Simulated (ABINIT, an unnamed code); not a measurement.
# A GW chain in ABINIT: K2LiAlH6 (Fm-3m), part 2 of 3

Wanted: ground state, empty states, screening and self-energy for K2LiAlH6 (Fm-3m).

ABINIT 10.8.3.22 (patched build); LDA and many-body steps on it, plane waves. Known limits of the many-body steps: not at the basis limit; coarse k mesh.

So far. Step 2 (Ground state): The gap is indirect, with the least direct gap 0.57 eV higher.

## 3. Bands along the symmetry lines

Level of this step: DFT, LDA, plane waves, norm-conserving pseudopotentials (ABINIT).

Levels along a band path, at the cheap level, show where the edges lie and whether the meshes to come will hold them.

Contents of run.abi:

```
acell 3*1.0 Angstrom
rprim 
  -0.000000000000 3.880349530400 3.880349530400
  3.880349530400 0.000000000000 3.880349530400
  3.880349530400 3.880349530400 0.000000000000
ntypat 4
znucl 19 3 13 1
natom 10
typat 1 1 2 3 4 4 4 4 4 4
xred 
  0.750000000000 0.750000000000 0.750000000000
  0.250000000000 0.250000000000 0.250000000000
  0.500000000000 0.500000000000 0.500000000000
  0.000000000000 -0.000000000000 -0.000000000000
  0.772107360000 0.227892640000 0.227892640000
  0.772107360000 0.227892640000 0.772107360000
  0.227892640000 0.772107360000 0.772107360000
  0.227892640000 0.772107360000 0.227892640000
  0.227892640000 0.227892640000 0.772107360000
  0.772107360000 0.772107360000 0.227892640000
pp_dirpath "pseudos"
pseudos "K.upf, Li.upf, Al.upf, H.upf"
ecut 33
iscf -2
irdden 1
kptopt 0
nkpt 26
kpt 
  0.00000000 0.00000000 0.00000000
  0.12500000 0.00000000 0.12500000
  0.25000000 0.00000000 0.25000000
  0.37500000 0.00000000 0.37500000
  0.50000000 0.00000000 0.50000000
  0.53125000 0.06250000 0.53125000
  0.56250000 0.12500000 0.56250000
  0.59375000 0.18750000 0.59375000
  0.62500000 0.25000000 0.62500000
  0.37500000 0.37500000 0.75000000
  0.28125000 0.28125000 0.56250000
  0.18750000 0.18750000 0.37500000
  0.09375000 0.09375000 0.18750000
  0.00000000 0.00000000 0.00000000
  0.12500000 0.12500000 0.12500000
  0.25000000 0.25000000 0.25000000
  0.37500000 0.37500000 0.37500000
  0.50000000 0.50000000 0.50000000
  0.50000000 0.43750000 0.56250000
  0.50000000 0.37500000 0.62500000
  0.50000000 0.31250000 0.68750000
  0.50000000 0.25000000 0.75000000
  0.50000000 0.18750000 0.68750000
  0.50000000 0.12500000 0.62500000
  0.50000000 0.06250000 0.56250000
  0.50000000 0.00000000 0.50000000
istwfk *1
nband 22
nbdbuf 2
tolwfr 1e-08
nstep 40
prtwf 0
prtvol 0
indata_prefix "in"
outdata_prefix "out"
tmpdata_prefix "tmp"
```

Command:

```
> abinit run.abi > log
```

Numbers of over 12 decimals in the logs are rounded to 6 here.

Output:

```text
.Version 10.8.3.22 of ABINIT. v10.8.2 released Aug 2026.

 Symmetries : space group Fm -3 m (#225); Bravais cF (face-center cubic)
[... echo of the input left out ...]
== DATASET  1 ==================================================================
-   mpi_nproc: 1, omp_nthreads: -1 (-1 if OMP is not activated)

--- !DatasetInfo
iteration_state: {dtset: 1, }
dimensions: {natom: 10, nkpt: 26, mband: 22, nsppol: 1, nspinor: 1, nspden: 1, mpw: 7171, }
cutoff_energies: {ecut:  33.0, pawecutdg:  -1.0, }
electrons: {nelect:   3.00000000E+01, charge:   0.00000000E+00, occopt:   1.00000000E+00, tsmear:   1.00000000E-02, }

 Real(R)+Recip(G) space primitive vectors, cartesian coordinates (Bohr,Bohr^-1):
 R(1)=  0.0000000  7.3327979  7.3327979  G(1)= -0.0681868  0.0681868  0.0681868
 R(2)=  7.3327979  0.0000000  7.3327979  G(2)=  0.0681868 -0.0681868  0.0681868
 R(3)=  7.3327979  7.3327979  0.0000000  G(3)=  0.0681868  0.0681868 -0.0681868
 Unit cell volume ucvol=  7.8856798E+02 bohr^3
 Angles (23,13,12)=  6.00000000E+01  6.00000000E+01  6.00000000E+01 degrees

 getcut: wavevector=  0.0000  0.0000  0.0000  ngfft=  54  54  54
         ecut(hartree)=     33.000   => boxcut(ratio)=   2.01435

--- Pseudopotential description ------------------------------------------------
- K Generated using ONCVPSP code by D. R. Hamann
- 19.00000   9.00000  180309                  znucl, zion, pspdat
12 -1012 2 -1 2170                            pspcod,pspxc,lmax,lloc,mmax
     nproj     2     2     2
  pspatm : epsatm=    8.21740868
         --- l  ekb(1:nproj) -->
             0   10.940065    0.829722
             1    4.437415    0.568178
             2   -3.386874   -1.066382
 pspatm: atomic psp has been read  and splines computed

- Li Generated using ONCVPSP code by D. R. Hamann
-  3.00000   3.00000  180309                  znucl, zion, pspdat
12 -1012 1 -1 1944                            pspcod,pspxc,lmax,lloc,mmax
     nproj     2     2     0
  pspatm : epsatm=    2.61415252
         --- l  ekb(1:nproj) -->
[...]
pspatm: atomic psp has been read  and splines computed

- Al Generated using ONCVPSP code by D. R. Hamann
- 13.00000   3.00000  180309                  znucl, zion, pspdat
12 -1012 2 -1 1854                            pspcod,pspxc,lmax,lloc,mmax
     nproj     2     2     2
  pspatm : epsatm=    0.57439143
         --- l  ekb(1:nproj) -->
[...]
pspatm: atomic psp has been read  and splines computed

- H Generated using ONCVPSP code by D. R. Hamann
-  1.00000   1.00000  180309                  znucl, zion, pspdat
12 -1012 1 -1 1180                            pspcod,pspxc,lmax,lloc,mmax
     nproj     2     1     0
  pspatm : epsatm=    0.35439867
         --- l  ekb(1:nproj) -->
[...]
1   -0.275071
 pspatm: atomic psp has been read  and splines computed

[...]
Non-SCF case, kpt   26 (  0.50000  0.00000  0.50000), residuals and eigenvalues=
[...]
--- !ResultsGS
iteration_state: {dtset: 1, }
comment   : Summary of ground state results
lattice_vectors:
- [ -0.0000000,   7.3327979,   7.3327979, ]
- [  7.3327979,   0.0000000,   7.3327979, ]
- [  7.3327979,   7.3327979,   0.0000000, ]
lattice_lengths: [  10.37014,   10.37014,   10.37014, ]
lattice_angles: [ 60.000,  60.000,  60.000, ] # degrees, (23, 13, 12)
lattice_volume:   7.8856798E+02
convergence: {deltae:  0.000E+00, res2:  0.000E+00, residm:  9.967E-09, diffor:  0.000E+00, }
etotal    :  -7.28856105E+01
entropy   :   0.00000000E+00
fermie    :   8.08655080E-02
cartesian_stress_tensor: null
pressure_GPa: null
xred      :
- [  7.5000E-01,   7.5000E-01,   7.5000E-01,  K]
- [  2.5000E-01,   2.5000E-01,   2.5000E-01,  K]
- [  5.0000E-01,   5.0000E-01,   5.0000E-01, Li]
- [  0.0000E+00,   0.0000E+00,   0.0000E+00, Al]
- [  7.7211E-01,   2.2789E-01,   2.2789E-01,  H]
- [  7.7211E-01,   2.2789E-01,   7.7211E-01,  H]
- [  2.2789E-01,   7.7211E-01,   7.7211E-01,  H]
- [  2.2789E-01,   7.7211E-01,   2.2789E-01,  H]
- [  2.2789E-01,   2.2789E-01,   7.7211E-01,  H]
- [  7.7211E-01,   7.7211E-01,   2.2789E-01,  H]
cartesian_forces: null
force_length_stats: {min: null, max: null, mean: null, }

 Integrated electronic density in atomic spheres:
 ------------------------------------------------
 Atom  Sphere_radius  Integrated_density
[...]
================================================================================

 ----iterations are completed or convergence reached----

 Mean square residual over all n,k,spin=   61.568E-10; max=  99.673E-10
 reduced coordinates (array xred) for   10 atoms
[...]
0.227892640000      0.227892640000      0.772107360000
       0.772107360000      0.772107360000      0.227892640000

 cartesian coordinates (angstrom) at end:
[...]
9      3.880350     3.880350     1.768606
   10      3.880350     3.880350     5.992093
 length scales=  1.889726125908  1.889726125908  1.889726125908 bohr
              =  1.000000000000  1.000000000000  1.000000000000 angstroms
 prteigrs : about to open file out_EIG
 Eigenvalues (hartree) for nkpt=  26  k points:
 kpt#   1, nband= 22, wtk=  1.00000, kpt=  0.0000  0.0000  0.0000 (reduced coord)
[...]
kpt#   2, nband= 22, wtk=  1.00000, kpt=  0.1250  0.0000  0.1250 (reduced coord)
[...]
kpt#   3, nband= 22, wtk=  1.00000, kpt=  0.2500  0.0000  0.2500 (reduced coord)
[...]
kpt#  25, nband= 22, wtk=  1.00000, kpt=  0.5000  0.0625  0.5625 (reduced coord)
[...]
0.25614    0.25795    0.28235    0.30096    0.31658    0.32449
 kpt#  26, nband= 22, wtk=  1.00000, kpt=  0.5000  0.0000  0.5000 (reduced coord)
  -1.54991   -0.97863   -0.97793   -0.39190   -0.38810   -0.38810   -0.37685   -0.37685
  -0.37581   -0.13534   -0.05051   -0.01700   -0.01700   -0.00075    0.08087    0.20465
   0.25459    0.25459    0.28333    0.31459    0.31816    0.32307

== END DATASET(S) ==============================================================
================================================================================

 -outvars: echo values of variables after computation  --------
            nband          22
             nkpt          26
          spgroup         225
 [... the other variables as echoed above ...]

 Calculation completed.
```

Numbers from this step:

```
gap                        : 2.154 eV
k of the valence top       : 0.5, 0, 0.5
k of the conduction bottom : 0, 0, 0
least direct gap           : 2.726 eV
```

The gap is 2.154 eV, as in the run before at this level.

Electronic bands along the path, in eV, zero at the top of the highest filled band:

```
    point  band 12  band 13  band 14  band 15  band 16  band 17  band 18  band 19
        Γ    -2.94    -2.94    -0.57    -0.57     2.15     5.14     5.14     5.14
        X    -2.66    -2.66    -2.22     0.00     3.37     4.73     4.73     5.51
        U    -3.14    -2.54    -1.73    -0.57     3.86     4.69     5.27     5.44
jump to K    -3.14    -2.54    -1.73    -0.57     3.86     4.69     5.27     5.44
        Γ    -2.94    -2.94    -0.57    -0.57     2.15     5.14     5.14     5.14
        L    -2.41    -2.41    -1.19    -1.19     2.95     3.96     5.85     5.85
        W    -3.15    -2.90    -1.42    -0.80     4.42     4.42     5.36     5.36
        X    -2.66    -2.66    -2.22     0.00     3.37     4.73     4.73     5.51
```

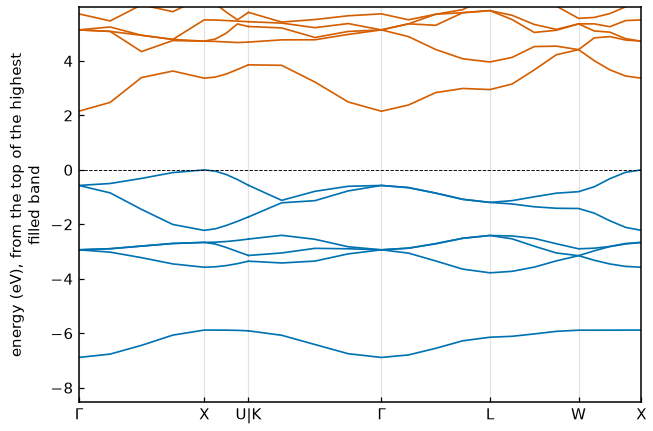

Electronic bands along the path; lines of filled and empty bands in two colours.

## 4. Empty states on the mesh, 2×2×2 mesh, 78 bands

The sums over transitions need many empty states on a uniform mesh; this step solves for them.

Contents of run.abi:

```
acell 3*1.0 Angstrom
rprim 
  -0.000000000000 3.880349530400 3.880349530400
  3.880349530400 0.000000000000 3.880349530400
  3.880349530400 3.880349530400 0.000000000000
ntypat 4
znucl 19 3 13 1
natom 10
typat 1 1 2 3 4 4 4 4 4 4
xred 
  0.750000000000 0.750000000000 0.750000000000
  0.250000000000 0.250000000000 0.250000000000
  0.500000000000 0.500000000000 0.500000000000
  0.000000000000 -0.000000000000 -0.000000000000
  0.772107360000 0.227892640000 0.227892640000
  0.772107360000 0.227892640000 0.772107360000
  0.227892640000 0.772107360000 0.772107360000
  0.227892640000 0.772107360000 0.227892640000
  0.227892640000 0.227892640000 0.772107360000
  0.772107360000 0.772107360000 0.227892640000
pp_dirpath "pseudos"
pseudos "K.upf, Li.upf, Al.upf, H.upf"
ecut 33
ngkpt 2 2 2
nshiftk 1
shiftk 0 0 0
kptopt 1
chksymbreak 0
iscf -2
irdden 1
istwfk *1
nband 78
nbdbuf 6
tolwfr 1e-09
nstep 60
prtvol 0
indata_prefix "in"
outdata_prefix "out"
tmpdata_prefix "tmp"
```

Command:

```
> abinit run.abi > log
```

Output:

```text
.Version 10.8.3.22 of ABINIT. v10.8.2 released Aug 2026.

 Symmetries : space group Fm -3 m (#225); Bravais cF (face-center cubic)
[... echo of the input left out ...]
== DATASET  1 ==================================================================
-   mpi_nproc: 1, omp_nthreads: -1 (-1 if OMP is not activated)

--- !DatasetInfo
iteration_state: {dtset: 1, }
dimensions: {natom: 10, nkpt: 3, mband: 78, nsppol: 1, nspinor: 1, nspden: 1, mpw: 7144, }
cutoff_energies: {ecut:  33.0, pawecutdg:  -1.0, }
electrons: {nelect:   3.00000000E+01, charge:   0.00000000E+00, occopt:   1.00000000E+00, tsmear:   1.00000000E-02, }

 Real(R)+Recip(G) space primitive vectors, cartesian coordinates (Bohr,Bohr^-1):
 R(1)=  0.0000000  7.3327979  7.3327979  G(1)= -0.0681868  0.0681868  0.0681868
 R(2)=  7.3327979  0.0000000  7.3327979  G(2)=  0.0681868 -0.0681868  0.0681868
 R(3)=  7.3327979  7.3327979  0.0000000  G(3)=  0.0681868  0.0681868 -0.0681868
 Unit cell volume ucvol=  7.8856798E+02 bohr^3
 Angles (23,13,12)=  6.00000000E+01  6.00000000E+01  6.00000000E+01 degrees

 getcut: wavevector=  0.0000  0.0000  0.0000  ngfft=  54  54  54
         ecut(hartree)=     33.000   => boxcut(ratio)=   2.01435

--- Pseudopotential description ------------------------------------------------
- K Generated using ONCVPSP code by D. R. Hamann
- 19.00000   9.00000  180309                  znucl, zion, pspdat
12 -1012 2 -1 2170                            pspcod,pspxc,lmax,lloc,mmax
     nproj     2     2     2
  pspatm : epsatm=    8.21740868
         --- l  ekb(1:nproj) -->
             0   10.940065    0.829722
             1    4.437415    0.568178
             2   -3.386874   -1.066382
 pspatm: atomic psp has been read  and splines computed

- Li Generated using ONCVPSP code by D. R. Hamann
-  3.00000   3.00000  180309                  znucl, zion, pspdat
12 -1012 1 -1 1944                            pspcod,pspxc,lmax,lloc,mmax
     nproj     2     2     0
  pspatm : epsatm=    2.61415252
         --- l  ekb(1:nproj) -->
[...]
pspatm: atomic psp has been read  and splines computed

- Al Generated using ONCVPSP code by D. R. Hamann
- 13.00000   3.00000  180309                  znucl, zion, pspdat
12 -1012 2 -1 1854                            pspcod,pspxc,lmax,lloc,mmax
     nproj     2     2     2
  pspatm : epsatm=    0.57439143
         --- l  ekb(1:nproj) -->
[...]
pspatm: atomic psp has been read  and splines computed

- H Generated using ONCVPSP code by D. R. Hamann
-  1.00000   1.00000  180309                  znucl, zion, pspdat
12 -1012 1 -1 1180                            pspcod,pspxc,lmax,lloc,mmax
     nproj     2     1     0
  pspatm : epsatm=    0.35439867
         --- l  ekb(1:nproj) -->
[...]
1   -0.275071
 pspatm: atomic psp has been read  and splines computed

[...]
1.11E-09  2.39E-08  3.90E-08  2.93E-07  5.42E-06  4.20E-05
 -1.5499E+00 -9.7939E-01 -9.7726E-01 -3.8517E-01 -3.8517E-01 -3.8517E-01
 -3.7803E-01 -3.7803E-01 -3.7803E-01 -1.7227E-01 -2.6998E-02 -2.6998E-02
[...]
1.2018E+00  1.2018E+00  1.2446E+00  1.2446E+00  1.2552E+00  1.2554E+00
 prteigrs : prtvol=0 or 1, do not print more k-points.

--- !ResultsGS
iteration_state: {dtset: 1, }
comment   : Summary of ground state results
lattice_vectors:
- [ -0.0000000,   7.3327979,   7.3327979, ]
- [  7.3327979,   0.0000000,   7.3327979, ]
- [  7.3327979,   7.3327979,   0.0000000, ]
lattice_lengths: [  10.37014,   10.37014,   10.37014, ]
lattice_angles: [ 60.000,  60.000,  60.000, ] # degrees, (23, 13, 12)
lattice_volume:   7.8856798E+02
convergence: {deltae:  0.000E+00, res2:  0.000E+00, residm:  9.771E-10, diffor:  0.000E+00, }
etotal    :  -7.28856105E+01
entropy   :   0.00000000E+00
fermie    :   8.08655080E-02
cartesian_stress_tensor: null
pressure_GPa: null
xred      :
- [  7.5000E-01,   7.5000E-01,   7.5000E-01,  K]
- [  2.5000E-01,   2.5000E-01,   2.5000E-01,  K]
- [  5.0000E-01,   5.0000E-01,   5.0000E-01, Li]
- [  0.0000E+00,   0.0000E+00,   0.0000E+00, Al]
- [  7.7211E-01,   2.2789E-01,   2.2789E-01,  H]
- [  7.7211E-01,   2.2789E-01,   7.7211E-01,  H]
- [  2.2789E-01,   7.7211E-01,   7.7211E-01,  H]
- [  2.2789E-01,   7.7211E-01,   2.2789E-01,  H]
- [  2.2789E-01,   2.2789E-01,   7.7211E-01,  H]
- [  7.7211E-01,   7.7211E-01,   2.2789E-01,  H]
cartesian_forces: null
force_length_stats: {min: null, max: null, mean: null, }

 Integrated electronic density in atomic spheres:
 ------------------------------------------------
 Atom  Sphere_radius  Integrated_density
[...]
================================================================================

 ----iterations are completed or convergence reached----

 Mean square residual over all n,k,spin=   46.122E-11; max=  97.714E-11
 reduced coordinates (array xred) for   10 atoms
[...]
0.227892640000      0.227892640000      0.772107360000
       0.772107360000      0.772107360000      0.227892640000

 cartesian coordinates (angstrom) at end:
    1      5.820524     5.820524     5.820524
    2      1.940175     1.940175     1.940175
    3      3.880350     3.880350     3.880350
[...]
9      3.880350     3.880350     1.768606
   10      3.880350     3.880350     5.992093
 length scales=  1.889726125908  1.889726125908  1.889726125908 bohr
              =  1.000000000000  1.000000000000  1.000000000000 angstroms
 prteigrs : about to open file out_EIG
 Eigenvalues (hartree) for nkpt=   3  k points:
 kpt#   1, nband= 78, wtk=  0.12500, kpt=  0.0000  0.0000  0.0000 (reduced coord)
[...]
0.88720    0.92814    0.92814    0.92814    0.95674    0.99835    0.99835    0.99835
   1.05912    1.09880    1.09880    1.09880    1.12527    1.12527    1.12527    1.20179
   1.20179    1.20179    1.24458    1.24458    1.25523    1.25540
 prteigrs : prtvol=0 or 1, do not print more k-points.

== END DATASET(S) ==============================================================
================================================================================

 -outvars: echo values of variables after computation  --------
            nband          78
             nkpt           3
          spgroup         225
 [... the other variables as echoed above ...]

 Calculation completed.
```

This step gave:

```yaml
gap: 2.154 eV
k_of_the_valence_top: 0.5, 0.5, 0
k_of_the_conduction_bottom: 0, 0, 0
least_direct_gap: 2.726 eV
k_points_computed: 3
lowest_point_of_the_top_converged_band_above_the_valence_top: 28.48 eV
```

On this mesh the gap is 2.154 eV.

## 5. Screening, 2×2×2 mesh, 72 bands, screening to 98 eV

The RPA dielectric matrix is built and inverted for each q.

This step: RPA screening on LDA, plane waves, norm-conserving pseudopotentials.

run.abi, as its differences from that of step 4:

```diff
@@ -28,10 +28,11 @@
 chksymbreak 0
-iscf -2
-irdden 1
 istwfk *1
-nband 78
-nbdbuf 6
-tolwfr 1e-09
-nstep 60
-prtvol 0
+occopt 1
+irdwfk 1
+optdriver 3
+nband 72
+ecuteps 3.6
+inclvkb 2
+awtr 1
+symchi 1
 indata_prefix "in"
```

Command:

```
> abinit run.abi > log
```

Output:

```text
.Version 10.8.3.22 of ABINIT. v10.8.2 released Aug 2026.

 Symmetries : space group Fm -3 m (#225); Bravais cF (face-center cubic)
[... echo of the input left out ...]
== DATASET  1 ==================================================================
-   mpi_nproc: 1, omp_nthreads: -1 (-1 if OMP is not activated)

--- !DatasetInfo
iteration_state: {dtset: 1, }
dimensions: {natom: 10, nkpt: 3, mband: 72, nsppol: 1, nspinor: 1, nspden: 1, mpw: 7144, }
cutoff_energies: {ecut:  33.0, pawecutdg:  -1.0, }
electrons: {nelect:   3.00000000E+01, charge:   0.00000000E+00, occopt:   1.00000000E+00, tsmear:   1.00000000E-02, }

 SCREENING: Calculation of the susceptibility and dielectric matrices

 Based on a program developped by R.W. Godby, V. Olevano, G. Onida, and L. Reining.
 Incorporated in ABINIT by V. Olevano, G.-M. Rignanese, and M. Torrent.
.Using double precision arithmetic ; gwpc =  8

[... cell and pseudopotentials left out ...]
--------------------------------------------------------------------------------

 ==== K-mesh for the wavefunctions ====
 Number of points in the irreducible wedge :     3
[... list of points left out ...]
 Together with 48 symmetry operations and time-reversal symmetry
 yields     8 points in the full Brillouin Zone.

 ==== Q-mesh for the screening function ====
 Number of points in the irreducible wedge :     3
[... list of points left out ...]
 Together with 48 symmetry operations and time-reversal symmetry
 yields     8 points in the full Brillouin Zone.

 setmesh: FFT mesh size selected  =    36x   36x   36
          total number of points  =        46656

 vcoul_init : cutoff-mode = AUXILIARY_FUNCTION
 q-points for optical limit:   1
     1)      0.000010    0.000020    0.000030

- screening: taking advantage of time-reversal symmetry
- Maximum band index for partially occupied states nbvw = 15
- Remaining bands to be divided among processors   nbcw = 57
- Number of bands treated by each node ~57

 Number of electrons calculated from density =   30.0000; Expected =   30.0000
 average of density, n =  0.038044
 r_s =    1.8445
 omega_plasma =   18.8147 [eV]

 calculating chi0 at frequencies [eV] :
  1    0.000000E+00    0.000000E+00
  2    0.000000E+00    1.881467E+01

--------------------------------------------------------------------------------
  q-point number  1        q = ( 0.000000, 0.000000, 0.000000) [r.l.u.]
--------------------------------------------------------------------------------
[... chi0 elements left out ...]
 For q-point:  0.000010 0.000020 0.000030
  dielectric constant =   4.2263
  dielectric constant without local fields =   4.8218

  Average fulfillment of the sum rule on Im[epsilon] for q-point    1 :     54.37  [%]
[... wings left out ...]
  q-point number  2        q = ( 0.500000, 0.000000, 0.000000) [r.l.u.]
--------------------------------------------------------------------------------
[... chi0 elements left out ...]
  Average fulfillment of the sum rule on Im[epsilon] for q-point    2 :     62.18  [%]

 [... 1 further q-points ...]
```

Numbers from this step:

| Property | Result |
| --- | --- |
| ε∞ with local fields, on this mesh, along the program's q direction | 4.226 |
| the same without local fields | 4.822 |
| plasma frequency | 18.81 eV |
| plane waves in the screening matrix | 259 |

Local fields lower ε∞ by 12 %. On a Γ-centred mesh this coarse the value itself is usually too large, while a short band sum pulls it down.

(Part 2 of 3 ends here.)

[Paths, hosts, dates, memory and timing lines, banners, echoed tables and standing remarks are left out of the program output.]

[Logs are printed without paths, hosts, clocks, repeated set-up lines and the standing remarks that a program may print on its own settings, such as how far it seeks lower states.]

[Runs of the session that timed out or met a known fault of the program may be left out.]

[Hosts, paths, dates, database ids (printed as entryN), source tags and the programs' standing remarks are cut or masked in the printed files.]

[G0W0 gaps are taken among the corrected bands and points alone; a level outside them can change the order at an edge.]

[Where the unnamed code stands beside ABINIT at settings called matched, ABINIT's density can come from a denser mesh and the files from another edition; pairs whose starting gaps differed by over 0.03 eV were left out, so agreement reads better than it is.]
